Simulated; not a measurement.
# C2H4FGaO: a spread of methods and bases, part 2 of 2

Gaussian basis; the settings change from run to run. The steps go on from the part before.

**7. SVWN5/def2-mTZVPP**

File in.yaml:

```yaml
crystal:
  periodic: [false, false, false]
  atoms:
    - {symbol: F, position_ang: [1.734052, -0.213688, 1.148561]}
    - {symbol: C, position_ang: [0.998298, 0.597678, 0.273806]}
    - {symbol: O, position_ang: [0.736113, -0.083894, -0.904989]}
    - {symbol: C, position_ang: [-0.536247, -0.752768, -0.774749]}
    - {symbol: Ga, position_ang: [-0.963082, 0.463712, 0.766266]}
    - {symbol: H, position_ang: [1.628476, 1.463796, 0.064427]}
    - {symbol: H, position_ang: [-0.401507, -1.812556, -0.537931]}
    - {symbol: H, position_ang: [-1.086300, -0.668055, -1.714216]}
    - {symbol: H, position_ang: [-2.109803, 1.005765, 1.678823]}
basis:
  gaussian: {orbitals: def2-mTZVPP}
hamiltonian: {xc: {name: SVWN5}}
output: {forces: true}
```

The run is started by

```bash
dft run in.yaml --threads 4 --pin off --events-out ev --progress --plain --max-ram 10444MiB
```

What it wrote, cut to the lines that bear on the results:

```text
Functional definition: SVWN5
  name "SVWN5"
  cite "Dirac, Proc. Camb. Phil. Soc. 26, 376 (1930) doi:10.1017/S0305004100016108"
  cite "Slater, Phys. Rev. 81, 385 (1951) doi:10.1103/PhysRev.81.385"
  cite "Vosko, Wilk & Nusair, Can. J. Phys. 58, 1200 (1980) doi:10.1139/p80-159"
[...]
1278 factors; their error is unknown
[...]
mean field -59148.61802477 eV, -2173.6716200369 hartree, gradient 2.3e-5 eV, S^2 0.000000; 0 other end points of the search recorded, 0 dependent functions left out
[...]
reference -59148.61806060 eV, -2173.6716213537 hartree; 32, 32 occupied and 110, 110 virtual orbitals, 1278 factors
Total energy: -59148.61806060 eV, -2173.6716213537 hartree
Atom 0 at     1.734052    -0.213688     1.148561 Å, force    -0.049731    -0.025510     0.061935 eV/Å
Atom 1 at     0.998298     0.597678     0.273806 Å, force    -0.231856    -0.360624    -0.122199 eV/Å
Atom 2 at     0.736113    -0.083894    -0.904989 Å, force    -0.112876     0.114191     0.145000 eV/Å
Atom 3 at    -0.536247    -0.752768    -0.774749 Å, force     0.233043     0.308673     0.231499 eV/Å
Atom 4 at    -0.963082     0.463712     0.766266 Å, force     0.140276    -0.063402    -0.082590 eV/Å
Atom 5 at     1.628476     1.463796     0.064427 Å, force     0.206167     0.295295    -0.064355 eV/Å
Atom 6 at    -0.401507    -1.812556    -0.537931 Å, force     0.033572    -0.328816     0.117727 eV/Å
Atom 7 at    -1.086300    -0.668055    -1.714216 Å, force    -0.197703     0.060463    -0.286741 eV/Å
Atom 8 at    -2.109803     1.005765     1.678823 Å, force    -0.020892    -0.000270    -0.000275 eV/Å
Dipole moment:    -0.510051     0.163366     0.026096 e Å
```

Run time: 1 s. Hardware: 4 threads of Arm Neoverse V1, shared host.

Largest force 0.451 eV/Å, dipole 2.58 D.

**8. r2SCAN0/6-31G**

Options: coordinates scaled by 0.92, the search for lower states set to light.

File in.yaml:

```yaml
crystal:
  periodic: [false, false, false]
  atoms:
    - {symbol: F, position_ang: [1.595328, -0.196593, 1.056676]}
    - {symbol: C, position_ang: [0.918434, 0.549864, 0.251902]}
    - {symbol: O, position_ang: [0.677224, -0.077183, -0.832590]}
    - {symbol: C, position_ang: [-0.493347, -0.692546, -0.712769]}
    - {symbol: Ga, position_ang: [-0.886035, 0.426615, 0.704965]}
    - {symbol: H, position_ang: [1.498198, 1.346692, 0.059273]}
    - {symbol: H, position_ang: [-0.369387, -1.667552, -0.494896]}
    - {symbol: H, position_ang: [-0.999396, -0.614610, -1.577079]}
    - {symbol: H, position_ang: [-1.941018, 0.925304, 1.544517]}
basis:
  gaussian: {orbitals: 6-31G}
hamiltonian: {xc: {name: r2SCAN0}}
scf: {lower_state_search: light}
output: {forces: true}
```

The command is unchanged.

What it wrote, cut to the lines that bear on the results:

```text
Functional definition: r2SCAN0
  name "r2SCAN0"
  cite "Bursch, Neugebauer, Ehlert & Grimme, J. Chem. Phys. 156, 134105 (2022) doi:10.1063/5.0086040"
  cite "Furness, Kaplan, Ning, Perdew & Sun, J. Phys. Chem. Lett. 11, 8208 (2020) doi:10.1021/acs.jpclett.0c02405"
  cite "Furness, Kaplan, Ning, Perdew & Sun, J. Phys. Chem. Lett. 11, 9248 (2020) doi:10.1021/acs.jpclett.0c03077"
  parent r2scan
[...]
782 factors; integrals over basis functions are off by at most 5.7e-4 eV
[...]
mean field -59259.94713518 eV, -2177.7628893829 hartree, gradient 4.6e-5 eV, S^2 0.000000; 0 other end points of the search recorded, 0 dependent functions left out
[...]
reference -59259.94714833 eV, -2177.7628898662 hartree; 32, 32 occupied and 41, 41 virtual orbitals, 782 factors
Total energy: -59259.94714833 eV, -2177.7628898662 hartree
Atom 0 at     1.595328    -0.196593     1.056676 Å, force     4.187903    -4.623666     5.424120 eV/Å
Atom 1 at     0.918434     0.549864     0.251902 Å, force    -0.456990     5.599818     1.712968 eV/Å
Atom 2 at     0.677224    -0.077183    -0.832590 Å, force     3.810323    -0.671603    -7.272333 eV/Å
Atom 3 at    -0.493347    -0.692546    -0.712769 Å, force    -3.431904    -1.783371     0.044250 eV/Å
Atom 4 at    -0.886035     0.426615     0.704965 Å, force    -2.341863     1.149486     1.848880 eV/Å
Atom 5 at     1.498198     1.346692     0.059273 Å, force     1.812019     3.307295    -0.663262 eV/Å
Atom 6 at    -0.369387    -1.667552    -0.494896 Å, force     0.160067    -3.753501     0.759054 eV/Å
Atom 7 at    -0.999396    -0.614610    -1.577079 Å, force    -2.190104     0.090482    -3.126000 eV/Å
Atom 8 at    -1.941018     0.925304     1.544517 Å, force    -1.549451     0.685060     1.272321 eV/Å
Dipole moment:    -0.533786     0.162771     0.079943 e Å
```

Wall time 2.4 s (4 threads of Arm Neoverse V1, shared host).

Largest force 8.267 eV/Å, dipole 2.71 D.

**9. CAM-B3LYP/6-31G***

File in.yaml:

```yaml
crystal:
  periodic: [false, false, false]
  atoms:
    - {symbol: F, position_ang: [1.734052, -0.213688, 1.148561]}
    - {symbol: C, position_ang: [0.998298, 0.597678, 0.273806]}
    - {symbol: O, position_ang: [0.736113, -0.083894, -0.904989]}
    - {symbol: C, position_ang: [-0.536247, -0.752768, -0.774749]}
    - {symbol: Ga, position_ang: [-0.963082, 0.463712, 0.766266]}
    - {symbol: H, position_ang: [1.628476, 1.463796, 0.064427]}
    - {symbol: H, position_ang: [-0.401507, -1.812556, -0.537931]}
    - {symbol: H, position_ang: [-1.086300, -0.668055, -1.714216]}
    - {symbol: H, position_ang: [-2.109803, 1.005765, 1.678823]}
basis:
  gaussian: {orbitals: "6-31G*"}
hamiltonian: {xc: {name: CAM-B3LYP}}
```

Launched as before.

What it wrote, cut to the lines that bear on the results:

```text
Functional definition: CAM-B3LYP
  name "CAM-B3LYP"
  cite "Yanai, Tew & Handy, Chem. Phys. Lett. 393, 51 (2004) doi:10.1016/j.cplett.2004.06.011"
  cite "Iikura, Tsuneda, Yanai & Hirao, J. Chem. Phys. 115, 3540 (2001) doi:10.1063/1.1383587"
  cite "Becke, Phys. Rev. A 38, 3098 (1988) doi:10.1103/PhysRevA.38.3098"
  cite "Lee, Yang & Parr, Phys. Rev. B 37, 785 (1988) doi:10.1103/PhysRevB.37.785"
  cite "Vosko, Wilk & Nusair, Can. J. Phys. 58, 1200 (1980) doi:10.1139/p80-159"
[...]
  # Exact exchange under (alpha + beta erf(omega r))/r, Becke's under what is left of 1/r.
[...]
984 factors; integrals over basis functions are off by at most 5.4e-4 eV
286 factors; integrals over basis functions are off by at most 4.0e-6 eV
[...]
mean field -59272.12680368 eV, -2178.2104839446 hartree, gradient 6.4e-5 eV, S^2 0.000000; 0 other end points of the search recorded, 0 dependent functions left out
reference -59272.12692779 eV, -2178.2104885056 hartree; 32, 32 occupied and 71, 71 virtual orbitals, 984 factors
Total energy: -59272.12692779 eV, -2178.2104885056 hartree
```

It took 1.7 s on 4 threads of Arm Neoverse V1, shared host.

**10. PBE-QIDH/def2-TZVP**

Options: high accuracy.

in.yaml: that of step 9 with these lines changed.

```diff
@@ -13,3 +13,5 @@
 basis:
-  gaussian: {orbitals: "6-31G*"}
-hamiltonian: {xc: {name: CAM-B3LYP}}
+  gaussian: {orbitals: def2-TZVP}
+hamiltonian: {xc: {name: PBE-QIDH}}
+accuracy: high
+output: {forces: true}
```

Launched as before.

What it wrote, cut to the lines that bear on the results:

```text
Functional definition: PBE-QIDH
  name "PBE-QIDH"
  cite "Brémond, Sancho-García, Pérez-Jiménez & Adamo, J. Chem. Phys. 141, 031101 (2014) doi:10.1063/1.4890314"
  cite "Perdew, Burke & Ernzerhof, Phys. Rev. Lett. 77, 3865 (1996) doi:10.1103/PhysRevLett.77.3865"
[...]
3509 factors; integrals over basis functions are off by at most 4.7e-9 eV
[...]
mean field -59247.01142986 eV, -2177.2875109805 hartree, gradient 6.4e-8 eV, S^2 0.000000; 0 other end points of the search recorded, 0 dependent functions left out
13 core orbitals not correlated: weight in the atoms' cores, before any rotation towards them, 1.000 or more for the frozen orbitals, at most 0.000 for the correlated occupied ones
reference -59247.01143098 eV, -2177.2875110218 hartree; 19, 19 occupied and 164, 164 virtual orbitals, 3509 factors
second order -31.55813410 eV of doubles, -0.00000000 eV of singles
[...]
Total energy: -59257.53080901 eV, -2177.6740910342 hartree
Atom 0 at     1.734052    -0.213688     1.148561 Å, force    -0.132698     0.135992    -0.187059 eV/Å
Atom 1 at     0.998298     0.597678     0.273806 Å, force    -0.049504    -0.069220     0.073557 eV/Å
Atom 2 at     0.736113    -0.083894    -0.904989 Å, force    -0.029407    -0.005336     0.101102 eV/Å
Atom 3 at    -0.536247    -0.752768    -0.774749 Å, force    -0.005508     0.035391     0.069645 eV/Å
Atom 4 at    -0.963082     0.463712     0.766266 Å, force     0.083418    -0.030027    -0.074352 eV/Å
Atom 5 at     1.628476     1.463796     0.064427 Å, force    -0.088657    -0.155637     0.027701 eV/Å
Atom 6 at    -0.401507    -1.812556    -0.537931 Å, force     0.003248     0.147733    -0.037317 eV/Å
Atom 7 at    -1.086300    -0.668055    -1.714216 Å, force     0.088867    -0.004100     0.123330 eV/Å
Atom 8 at    -2.109803     1.005765     1.678823 Å, force     0.130240    -0.054797    -0.096607 eV/Å
Dipole moment:    -0.574130     0.197919     0.070246 e Å
```

It took 41 s on 4 threads of Arm Neoverse V1, shared host; peak memory 1.2 GiB.

Largest force 0.267 eV/Å, dipole 2.94 D.

**11. The runs in one table**

| level | charge | multiplicity | geometry | functions | energy (eV) | time |
| --- | --- | --- | --- | --- | --- | --- |
| RPBE/aug-pcseg-2 | 0 | 3 | relaxed | 335 | -59278.407 | 24 s |
| HF/aug-cc-pVDZ | 0 | 3 | shaken | 164 | -59608.954 | 22 s |
| revPBE0/aug-pcseg-2 | 1 | 2 | relaxed | 335 | -59266.689 | 27 s |
| r2SCAN50/def2-SVP | 0 | 1 | relaxed | 108 | -59260.220 | 3.2 s |
| PBE-QIDH/def2-TZVPD | 0 | 1 | shaken, point charge | 244 | -59257.618 | 8 s |
| SVWN5/def2-mTZVPP | 0 | 1 | relaxed | 142 | -59148.618 | 1 s |
| r2SCAN0/6-31G | 0 | 1 | scaled | 73 | -59259.947 | 2.4 s |
| CAM-B3LYP/6-31G* | 0 | 1 | relaxed | 103 | -59272.127 | 1.7 s |
| PBE-QIDH/def2-TZVP | 0 | 1 | relaxed | 196 | -59257.531 | 41 s |

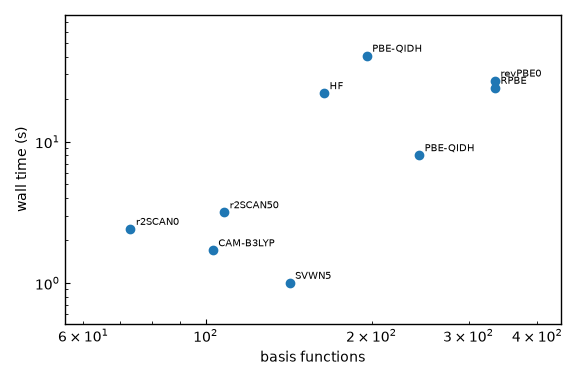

Wall time against the number of basis functions (shared host).

**12. What came out**

The summary covers parts 1 to 2.

| quantity | value |
| --- | --- |
| runs | 9 |
| quickest | SVWN5/def2-mTZVPP, 1 s |
| slowest | PBE-QIDH/def2-TZVP, 41 s |
| spread of total energies, same state and geometry | 123.5 eV |
| dipole, same state and geometry | 2.58 to 3.14 D |

PBE-QIDH/def2-TZVP took 41 times as long as SVWN5/def2-mTZVPP. The jobs differ in tasks and options as well as level. The totals spread over 124 eV; they can't be compared across methods or bases. At the PBE0-D4/def2-TZVP geometry and in the same state, the sound runs without point charges leave forces up to 0.93 eV/Å (r2SCAN50/def2-SVP), against 8.3 eV/Å where the atoms were moved. At that geometry and state the dipole changes by 22 % between the lowest and highest value.
